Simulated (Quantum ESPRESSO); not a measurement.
## MnAlGe: magnetism against volume

How does volume change the magnetic state of MnAlGe?

Calculated with Quantum ESPRESSO 7.5; PBE; plane waves with GBRV 1.5 PBE potentials, no spin-orbit coupling.

## Step 1: The structure

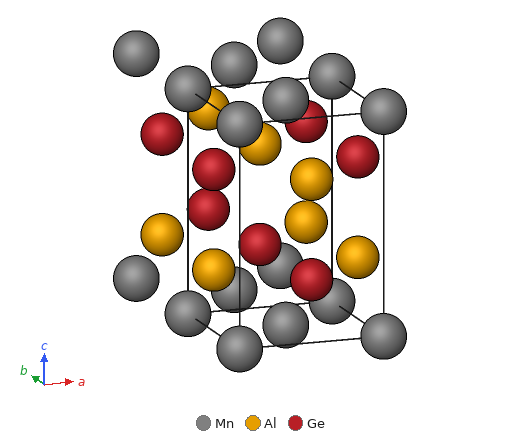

Start, viewed slightly off an axis; manganese grey, aluminium orange, germanium red. 1×2×1 cells are drawn. Some periodic images of atoms are drawn too.

Structure file:

```cif
data_structure
_symmetry_space_group_name_H-M 'P 1'
_symmetry_Int_Tables_number 1
_cell_length_a 3.9140
_cell_length_b 3.9140
_cell_length_c 5.9330
_cell_angle_alpha 90.000
_cell_angle_beta 90.000
_cell_angle_gamma 90.000
_cell_volume 90.89
loop_
_atom_site_label
_atom_site_type_symbol
_atom_site_fract_x
_atom_site_fract_y
_atom_site_fract_z
_atom_site_occupancy
Mn1 Mn 0.00000 0.00000 0.00000 1
Mn2 Mn 0.50000 0.50000 0.00000 1
Al3 Al 0.50000 0.00000 0.72700 1
Al4 Al 0.00000 0.50000 0.27300 1
Ge5 Ge 0.50000 0.00000 0.28000 1
Ge6 Ge 0.00000 0.50000 0.72000 1
```

The cell comes from the Crystallography Open Database.

## Step 2: Volume 0.92, ferro ++

All lengths scale alike; the factor is that of the volume. Atoms keep their fractional places. Seeded atoms are those given a starting moment.

pw.in reads:

```
&CONTROL
  calculation = 'scf'
  prefix = 'pwscf'
  outdir = './tmp'
  pseudo_dir = './pseudo'
  disk_io = 'nowf'
  tprnfor = .true.
  tstress = .true.
/
&SYSTEM
  ibrav = 0
  nat = 6
  ntyp = 3
  ecutwfc = 40
  ecutrho = 280
  nbnd = 46
  occupations = 'smearing'
  smearing = 'fd'
  degauss = 0.00367493
  nspin = 2
  starting_magnetization(1) = 0.2333
  starting_magnetization(2) = 0
  starting_magnetization(3) = 0
/
&ELECTRONS
  conv_thr = 1.2d-08
  electron_maxstep = 150
  mixing_beta = 0.3
/
ATOMIC_SPECIES
Mn     54.9380 mn_pbe_v1.5.uspp.F.UPF
Al     26.9815 al_pbe_v1.uspp.F.UPF
Ge     72.6300 ge_pbe_v1.4.uspp.F.UPF
CELL_PARAMETERS bohr
   7.1936443735    0.0000000000    0.0000000000
   0.0000000000    7.1936443735    0.0000000000
   0.0000000000    0.0000000000   10.9044180042
ATOMIC_POSITIONS crystal
Mn      0.0000000000    0.0000000000    0.0000000000
Mn      0.5000000000    0.5000000000    0.0000000000
Al      0.5000000000    0.0000000000    0.7270000000
Al      0.0000000000    0.5000000000    0.2730000000
Ge      0.5000000000    0.0000000000    0.2800000000
Ge      0.0000000000    0.5000000000    0.7200000000
K_POINTS automatic
8 8 8 0 0 0
```

Run with:

```bash
$ OMP_NUM_THREADS=1 mpirun -n 2 pw.x -nk 2 -in pw.in > pw.out
```

The program printed:

```text
Program PWSCF v.7.5 starts

     Message from routine setup:
     using ibrav=0 with symmetry is DISCOURAGED, use correct ibrav instead

     K-points division:     npool     =       2
     Subspace diagonalization in iterative solution of the eigenvalue problem:

     bravais-lattice index     =            0
     lattice parameter (alat)  =       7.1936  a.u.
     unit-cell volume          =     564.2875 (a.u.)^3
     number of atoms/cell      =            6
     number of atomic types    =            3
     number of electrons       =        64.00
     number of Kohn-Sham states=           46
     kinetic-energy cutoff     =      40.0000  Ry
     charge density cutoff     =     280.0000  Ry
     scf convergence threshold =      1.2E-08
     mixing beta               =       0.3000
     number of iterations used =            8  plain     mixing
     Exchange-correlation=  SLA  PW   PBX  PBC
                           (   1   4   3   4   0   0   0)

     celldm(1)=   7.193644  celldm(2)=   0.000000  celldm(3)=   0.000000
     celldm(4)=   0.000000  celldm(5)=   0.000000  celldm(6)=   0.000000

     crystal axes: (cart. coord. in units of alat)
               a(1) = (   1.000000   0.000000   0.000000 )
               a(2) = (   0.000000   1.000000   0.000000 )
               a(3) = (   0.000000   0.000000   1.515841 )

     reciprocal axes: (cart. coord. in units 2 pi/alat)
               b(1) = (  1.000000  0.000000  0.000000 )
               b(2) = (  0.000000  1.000000  0.000000 )
               b(3) = (  0.000000  0.000000  0.659700 )

     PseudoPot. # 1 for Mn read from file:
     mn_pbe_v1.5.uspp.F.UPF
     Pseudo is Ultrasoft + core correction, Zval = 15.0

     PseudoPot. # 2 for Al read from file:
     al_pbe_v1.uspp.F.UPF
     Pseudo is Ultrasoft + core correction, Zval =  3.0

     PseudoPot. # 3 for Ge read from file:
     ge_pbe_v1.4.uspp.F.UPF
     Pseudo is Ultrasoft + core correction, Zval = 14.0

     atomic species   valence    mass     pseudopotential
     Mn               15.00    54.93800     Mn( 1.00)
     Al                3.00    26.98150     Al( 1.00)
     Ge               14.00    72.63000     Ge( 1.00)

     Starting magnetic structure
     atomic species   magnetization
     Mn              0.233
     Al              0.000
     Ge              0.000

     16 Sym. Ops., with inversion, found ( 8 have fractional translation)

   Cartesian axes

     site n.     atom                  positions (alat units)
         1        Mn     tau(   1) = (   0.0000000   0.0000000   0.0000000  )
         2        Mn     tau(   2) = (   0.5000000   0.5000000   0.0000000  )
         3        Al     tau(   3) = (   0.5000000   0.0000000   1.1020161  )
         4        Al     tau(   4) = (   0.0000000   0.5000000   0.4138245  )
         5        Ge     tau(   5) = (   0.5000000   0.0000000   0.4244354  )
         6        Ge     tau(   6) = (   0.0000000   0.5000000   1.0914052  )

     number of k points=    75  Fermi-Dirac smearing, width (Ry)=  0.0037
                       cart. coord. in units 2pi/alat
        k(    1) = (   0.0000000   0.0000000   0.0000000), wk =   0.0019531
        k(    2) = (   0.0000000   0.0000000   0.0824625), wk =   0.0039062
        k(    3) = (   0.0000000   0.0000000   0.1649250), wk =   0.0039062
        k(    4) = (   0.0000000   0.0000000   0.2473875), wk =   0.0039062
        k(    5) = (   0.0000000   0.0000000  -0.3298500), wk =   0.0019531
        [... 70 further k-points ...]

     Dense  grid:    44571 G-vectors     FFT dimensions: (  40,  40,  60)

     Smooth grid:    19339 G-vectors     FFT dimensions: (  30,  30,  45)

     Check: negative core charge=   -0.000023
     Generating pointlists ...
     new r_m :   0.2677 (alat units)  1.9259 (a.u.) for type    1
     new r_m :   0.2677 (alat units)  1.9259 (a.u.) for type    2
     new r_m :   0.2705 (alat units)  1.9462 (a.u.) for type    3

     Initial potential from superposition of free atoms

     starting charge      62.9932, renormalised to      64.0000
     Starting wfcs are   52 randomized atomic wfcs

     Self-consistent Calculation

     iteration #  1     ecut=    40.00 Ry     beta= 0.30
     Davidson diagonalization with overlap
     ethr =  1.00E-02,  avg # of iterations =  4.1

     total energy              =    -863.07673605 Ry
     estimated scf accuracy    <       1.03995175 Ry

     total magnetization       =     4.02 Bohr mag/cell
     absolute magnetization    =     4.70 Bohr mag/cell

     iteration #  2     ecut=    40.00 Ry     beta= 0.30
     Davidson diagonalization with overlap
     ethr =  1.62E-03,  avg # of iterations =  1.9

     total energy              =    -863.13584831 Ry
     estimated scf accuracy    <       0.19032318 Ry

     total magnetization       =     4.26 Bohr mag/cell
     absolute magnetization    =     4.90 Bohr mag/cell

     [... further iterations left out ...]

     iteration # 13     ecut=    40.00 Ry     beta= 0.30
     Davidson diagonalization with overlap
     ethr =  1.43E-10,  avg # of iterations =  2.6

     total energy              =    -863.19581917 Ry
     estimated scf accuracy    <       0.00000004 Ry

     total magnetization       =     3.36 Bohr mag/cell
     absolute magnetization    =     3.73 Bohr mag/cell

     iteration # 14     ecut=    40.00 Ry     beta= 0.30
     Davidson diagonalization with overlap
     ethr =  6.32E-11,  avg # of iterations =  2.4

     Magnetic moment per site  (integrated on atomic sphere of radius R)
     atom   1 (R=0.268)  charge= 13.4398  magn=  1.6616
     atom   2 (R=0.268)  charge= 13.4398  magn=  1.6616
     atom   3 (R=0.268)  charge=  1.2119  magn= -0.0139
     atom   4 (R=0.268)  charge=  1.2119  magn= -0.0139
     atom   5 (R=0.271)  charge= 12.0109  magn= -0.0377
     atom   6 (R=0.271)  charge= 12.0109  magn= -0.0377

     End of self-consistent calculation

     Number of k-points >= 100: set verbosity='high' to print the bands.

     the Fermi energy is    13.4560 ev

!    total energy              =    -863.19581935 Ry
     estimated scf accuracy    <          2.9E-09 Ry
     smearing contrib. (-TS)   =      -0.00172432 Ry
     internal energy E=F+TS    =    -863.19409503 Ry

     The total energy is F=E-TS. E is the sum of the following terms:
     one-electron contribution =    -561.40330211 Ry
     hartree contribution      =     328.09426035 Ry
     xc contribution           =    -178.92463086 Ry
     ewald contribution        =    -450.96042240 Ry

     total magnetization       =     3.36 Bohr mag/cell
     absolute magnetization    =     3.73 Bohr mag/cell

     convergence has been achieved in  14 iterations

     Forces acting on atoms (cartesian axes, Ry/au):

     atom    1 type  1   force =     0.00000000    0.00000000    0.00000000
     atom    2 type  1   force =     0.00000000    0.00000000    0.00000000
     atom    3 type  2   force =     0.00000000    0.00000000   -0.05217824
     atom    4 type  2   force =     0.00000000    0.00000000    0.05217824
     atom    5 type  3   force =     0.00000000    0.00000000    0.02188848
     atom    6 type  3   force =     0.00000000    0.00000000   -0.02188848

     Total force =     0.080021     Total SCF correction =     0.000055

     Computing stress (Cartesian axis) and pressure

          total   stress  (Ry/bohr**3)                   (kbar)     P=      109.62
   0.00080770   0.00000000   0.00000000          118.82        0.00        0.00
   0.00000000   0.00080770   0.00000000            0.00      118.82        0.00
   0.00000000   0.00000000   0.00062006            0.00        0.00       91.21

=------------------------------------------------------------------------------=
   JOB DONE.
=------------------------------------------------------------------------------=
```

Wall time 2.8 min (2 MPI ranks of Intel Xeon Platinum 8488C (Sapphire Rapids), shared host); peak memory 0.59 GiB.

Spin moment in the atom's sphere by atom:

```tsv
atom	spin moment in the atom's sphere (μB)
Mn1	1.66
Mn2	1.66
Al3	-0.01
Al4	-0.01
Ge5	-0.04
Ge6	-0.04
```

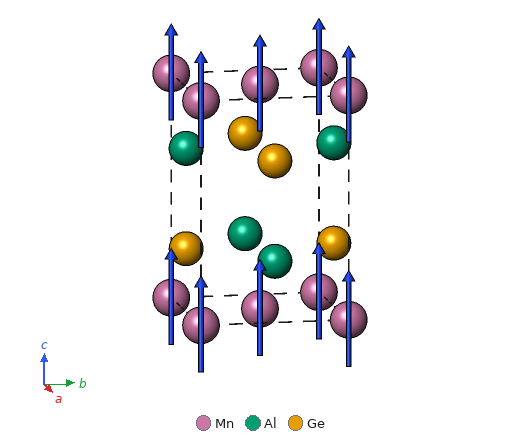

Spin moment in the atom's sphere as arrows, the longest 1.66 μB. Up and down stand for the sign. Arrows give size and sign along the axis of quantisation, drawn up and down the page. Some periodic images of atoms are drawn too.

This step gave:

| Quantity | Value |
| --- | --- |
| smearing term TS | 0.02346 eV |
| pressure | 10.96 GPa |
| magnetization | 3.359 μB |
| absolute magnetization | 3.73 μB |
| final state | ferromagnetic |

## Step 3: Volume 0.92, antiferro +-

pw.in, as its differences from that of step 2:

```diff
@@ -12,6 +12,6 @@
   nat = 6
-  ntyp = 3
+  ntyp = 4
   ecutwfc = 40
   ecutrho = 280
-  nbnd = 46
+  nbnd = 43
   occupations = 'smearing'
@@ -21,4 +21,5 @@
   starting_magnetization(1) = 0.2333
-  starting_magnetization(2) = 0
+  starting_magnetization(2) = -0.2333
   starting_magnetization(3) = 0
+  starting_magnetization(4) = 0
 /
@@ -30,3 +31,4 @@
 ATOMIC_SPECIES
-Mn     54.9380 mn_pbe_v1.5.uspp.F.UPF
+Mn1    54.9380 mn_pbe_v1.5.uspp.F.UPF
+Mn2    54.9380 mn_pbe_v1.5.uspp.F.UPF
 Al     26.9815 al_pbe_v1.uspp.F.UPF
@@ -38,4 +40,4 @@
 ATOMIC_POSITIONS crystal
-Mn      0.0000000000    0.0000000000    0.0000000000
-Mn      0.5000000000    0.5000000000    0.0000000000
+Mn1     0.0000000000    0.0000000000    0.0000000000
+Mn2     0.5000000000    0.5000000000    0.0000000000
 Al      0.5000000000    0.0000000000    0.7270000000
```

The program printed:

```text
     [... lines left out ...]
Program PWSCF v.7.5 starts
     [... lines left out ...]
     number of atoms/cell      =            6
     [... lines left out ...]
     number of electrons       =        64.00
     number of Kohn-Sham states=           43
     kinetic-energy cutoff     =      40.0000  Ry
     charge density cutoff     =     280.0000  Ry
     scf convergence threshold =      1.2E-08
     [... lines left out ...]
      8 Sym. Ops. (no inversion) found
     [... lines left out ...]
     number of k points=    75  Fermi-Dirac smearing, width (Ry)=  0.0037
     [... lines left out ...]
     iteration # 16     ecut=    40.00 Ry     beta= 0.30
     [... lines left out ...]
     Magnetic moment per site  (integrated on atomic sphere of radius R)
     atom   1 (R=0.268)  charge= 13.4473  magn=  1.7424
     atom   2 (R=0.268)  charge= 13.4472  magn= -1.7423
     atom   3 (R=0.268)  charge=  1.2141  magn= -0.0000
     atom   4 (R=0.268)  charge=  1.2141  magn= -0.0000
     atom   5 (R=0.271)  charge= 12.0128  magn= -0.0000
     atom   6 (R=0.271)  charge= 12.0128  magn= -0.0000
     [... lines left out ...]
     the Fermi energy is    13.4649 ev
!    total energy              =    -863.16725744 Ry
     estimated scf accuracy    <          5.8E-09 Ry
     smearing contrib. (-TS)   =      -0.00298943 Ry
     [... lines left out ...]
     total magnetization       =     0.00 Bohr mag/cell
     absolute magnetization    =     4.03 Bohr mag/cell
     convergence has been achieved in  16 iterations
     [... lines left out ...]
     Total force =     0.077443     Total SCF correction =     0.000044
     [... lines left out ...]
          total   stress  (Ry/bohr**3)                   (kbar)     P=      121.83
     [... lines left out ...]
```

Run time: 2.8 min. Hardware: 2 MPI ranks; peak memory 0.53 GiB; 5.5 min of CPU time.

Spin moment in the atom's sphere by atom:

```tsv
atom	spin moment in the atom's sphere (μB)
Mn1	1.74
Mn2	-1.74
Al3	0.00
Al4	0.00
Ge5	0.00
Ge6	0.00
```

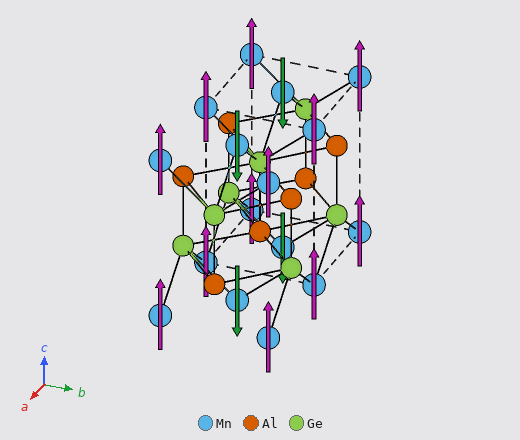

Spin moment in the atom's sphere as arrows, the longest 1.74 μB. Up and down stand for the sign. Arrows give size and sign along the axis of quantisation, drawn up and down the page. The two directions have two colours. 2×1×1 cells are drawn. Some periodic images of atoms are drawn too.

This step gave:

```
smearing term TS       : 0.04067 eV
pressure               : 12.18 GPa
magnetization          : 0 μB
absolute magnetization : 4.028 μB
final state            : antiferromagnetic
```

## Step 4: Volume 0.92, no spin polarisation

pw.in, as its differences from that of step 3:

```diff
@@ -12,3 +12,3 @@
   nat = 6
-  ntyp = 4
+  ntyp = 3
   ecutwfc = 40
@@ -19,7 +19,2 @@
   degauss = 0.00367493
-  nspin = 2
-  starting_magnetization(1) = 0.2333
-  starting_magnetization(2) = -0.2333
-  starting_magnetization(3) = 0
-  starting_magnetization(4) = 0
 /
@@ -31,4 +26,3 @@
 ATOMIC_SPECIES
-Mn1    54.9380 mn_pbe_v1.5.uspp.F.UPF
-Mn2    54.9380 mn_pbe_v1.5.uspp.F.UPF
+Mn     54.9380 mn_pbe_v1.5.uspp.F.UPF
 Al     26.9815 al_pbe_v1.uspp.F.UPF
@@ -40,4 +34,4 @@
 ATOMIC_POSITIONS crystal
-Mn1     0.0000000000    0.0000000000    0.0000000000
-Mn2     0.5000000000    0.5000000000    0.0000000000
+Mn      0.0000000000    0.0000000000    0.0000000000
+Mn      0.5000000000    0.5000000000    0.0000000000
 Al      0.5000000000    0.0000000000    0.7270000000
```

The program printed:

```text
     [... lines left out ...]
Program PWSCF v.7.5 starts
     [... lines left out ...]
     number of atoms/cell      =            6
     [... lines left out ...]
     number of electrons       =        64.00
     number of Kohn-Sham states=           43
     kinetic-energy cutoff     =      40.0000  Ry
     charge density cutoff     =     280.0000  Ry
     scf convergence threshold =      1.2E-08
     [... lines left out ...]
     16 Sym. Ops., with inversion, found ( 8 have fractional translation)
     [... lines left out ...]
     number of k points=    75  Fermi-Dirac smearing, width (Ry)=  0.0037
     [... lines left out ...]
     iteration # 12     ecut=    40.00 Ry     beta= 0.30
     [... lines left out ...]
     the Fermi energy is    13.2786 ev
!    total energy              =    -863.16135660 Ry
     estimated scf accuracy    <       0.00000001 Ry
     smearing contrib. (-TS)   =      -0.00459963 Ry
     [... lines left out ...]
     convergence has been achieved in  12 iterations
     [... lines left out ...]
     Total force =     0.039411     Total SCF correction =     0.000037
     [... lines left out ...]
          total   stress  (Ry/bohr**3)                   (kbar)     P=       79.45
     [... lines left out ...]
```

It took 66 s on 2 MPI ranks; peak memory 0.39 GiB.

Read from the output:

```
smearing term TS : 0.06258 eV
pressure         : 7.945 GPa
final state      : non-magnetic (no spin polarisation)
```

## Step 5: Volume 1.08, ferro ++

pw.in, as its differences from that of step 4:

```diff
@@ -15,3 +15,3 @@
   ecutrho = 280
-  nbnd = 43
+  nbnd = 46
   occupations = 'smearing'
@@ -19,2 +19,6 @@
   degauss = 0.00367493
+  nspin = 2
+  starting_magnetization(1) = 0.2333
+  starting_magnetization(2) = 0
+  starting_magnetization(3) = 0
 /
@@ -30,5 +34,5 @@
 CELL_PARAMETERS bohr
-   7.1936443735    0.0000000000    0.0000000000
-   0.0000000000    7.1936443735    0.0000000000
-   0.0000000000    0.0000000000   10.9044180042
+   7.5885873965    0.0000000000    0.0000000000
+   0.0000000000    7.5885873965    0.0000000000
+   0.0000000000    0.0000000000   11.5030886621
 ATOMIC_POSITIONS crystal
```

The program printed:

```text
     [... lines left out ...]
Program PWSCF v.7.5 starts
     [... lines left out ...]
     number of atoms/cell      =            6
     [... lines left out ...]
     number of electrons       =        64.00
     number of Kohn-Sham states=           46
     kinetic-energy cutoff     =      40.0000  Ry
     charge density cutoff     =     280.0000  Ry
     scf convergence threshold =      1.2E-08
     [... lines left out ...]
     16 Sym. Ops., with inversion, found ( 8 have fractional translation)
     [... lines left out ...]
     number of k points=    75  Fermi-Dirac smearing, width (Ry)=  0.0037
     [... lines left out ...]
     iteration # 14     ecut=    40.00 Ry     beta= 0.30
     [... lines left out ...]
     Magnetic moment per site  (integrated on atomic sphere of radius R)
     atom   1 (R=0.268)  charge= 13.5504  magn=  2.2378
     atom   2 (R=0.268)  charge= 13.5504  magn=  2.2378
     atom   3 (R=0.268)  charge=  1.2794  magn= -0.0459
     atom   4 (R=0.268)  charge=  1.2794  magn= -0.0459
     atom   5 (R=0.271)  charge= 12.1897  magn= -0.0686
     atom   6 (R=0.271)  charge= 12.1897  magn= -0.0686
     [... lines left out ...]
     the Fermi energy is    11.1353 ev
!    total energy              =    -863.19560364 Ry
     estimated scf accuracy    <          5.2E-09 Ry
     smearing contrib. (-TS)   =      -0.00208822 Ry
     [... lines left out ...]
     total magnetization       =     4.28 Bohr mag/cell
     absolute magnetization    =     5.05 Bohr mag/cell
     convergence has been achieved in  14 iterations
     [... lines left out ...]
     Total force =     0.045828     Total SCF correction =     0.000054
     [... lines left out ...]
          total   stress  (Ry/bohr**3)                   (kbar)     P=      -71.70
     [... lines left out ...]
```

The job ended after 3.1 min (2 MPI ranks; peak memory 0.66 GiB).

Read from the output:

- smearing term TS: 0.02841 eV
- pressure: -7.170 GPa
- magnetization: 4.281 μB
- absolute magnetization: 5.048 μB
- final state: ferromagnetic
- largest moment: 2.238 μB

## Step 6: Trends

The runs not shown differ from these in the moved quantity alone.

States, by row:

```tsv
volume	ferro ++	antiferro +-	no spin polarisation
0.92	ferromagnetic	antiferromagnetic	non-magnetic
0.96	ferromagnetic	antiferromagnetic	non-magnetic
1	ferromagnetic	antiferromagnetic	non-magnetic
1.04	ferromagnetic	antiferromagnetic	non-magnetic
1.08	ferromagnetic	antiferromagnetic	non-magnetic
```

Table of largest site moment by volume:

```tsv
volume (factor)	ferro ++ (μB)	antiferro +- (μB)
0.9200	1.66	1.74
0.9600	1.71	1.96
1.0000	1.78	2.16
1.0400	1.93	2.36
1.0800	2.24	2.55
```

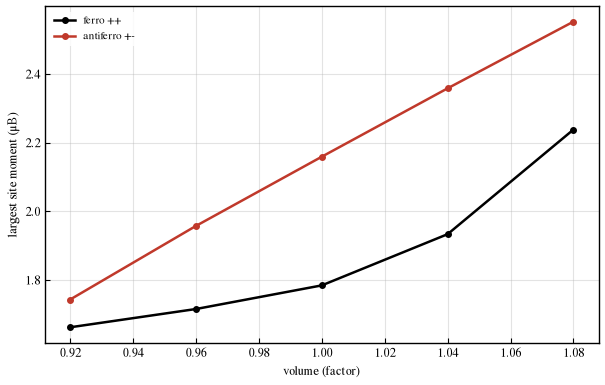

Largest site moment against volume.

Table of energy less that of the parallel start by volume; values in meV a seeded atom:

```tsv
volume (factor)	antiferro +-	no spin polarisation
0.9200	194	234
0.9600	176	269
1.0000	150	302
1.0400	118	337
1.0800	87.1	381
```

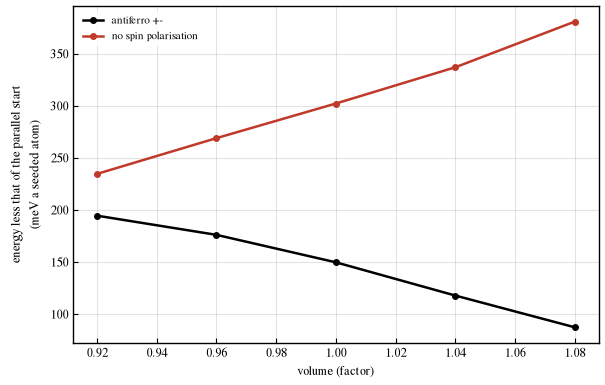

Energy less that of the parallel start against volume.

Table of energy over the lowest by volume; values in meV an atom:

```tsv
volume (factor)	ferro ++	antiferro +-	no spin polarisation
0.9200	34.2	98.9	112
0.9600	5.68	64.3	95.3
1.0000	0	49.8	101
1.0400	11.7	50.9	124
1.0800	34.6	63.7	162
```

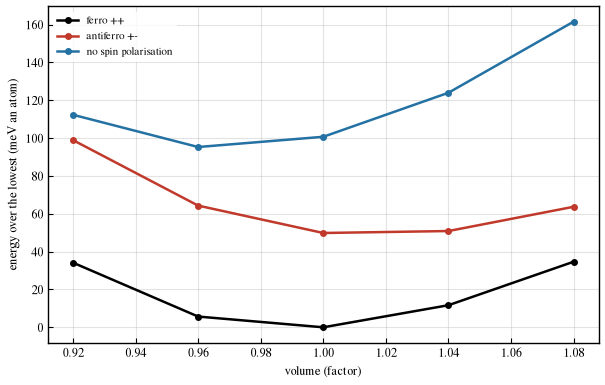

Energy over the lowest against volume.

## Step 7: What came out

| Property | Result |
| --- | --- |
| moment, parallel start | 1.66 to 2.24 μB |
| states met from these starts | antiferromagnetic and ferromagnetic |

**Reading.** The moment of the parallel start goes from 1.66 μB at 0.92 to 2.24 μB at 1.08. The net moment of the cell goes from 3.36 to 4.28 μB. The radius of the spheres follows the nearest distance, so part of the change of the site moments is the spheres'. The largest moment of the start antiferro +- lies between 1.74 and 2.55 μB. The start antiferro +- lies over the parallel one at every finished point, by 87.1 to 194 meV a seeded atom.

[Logs and program files are shortened in this print: banners, set-up blocks, solver, clock and traceback lines can be left out without a mark of their own.]

[Logs are printed without paths, hosts, clocks, repeated set-up lines and the standing remarks that a program may print on its own settings, such as how far it seeks lower states.]

[Hosts, paths, dates, database ids (printed as entryN), source tags and the programs' standing remarks are cut or masked in the printed files.]

[Where a cell is said to come from a database of computed structures, the database is the Materials Project.]
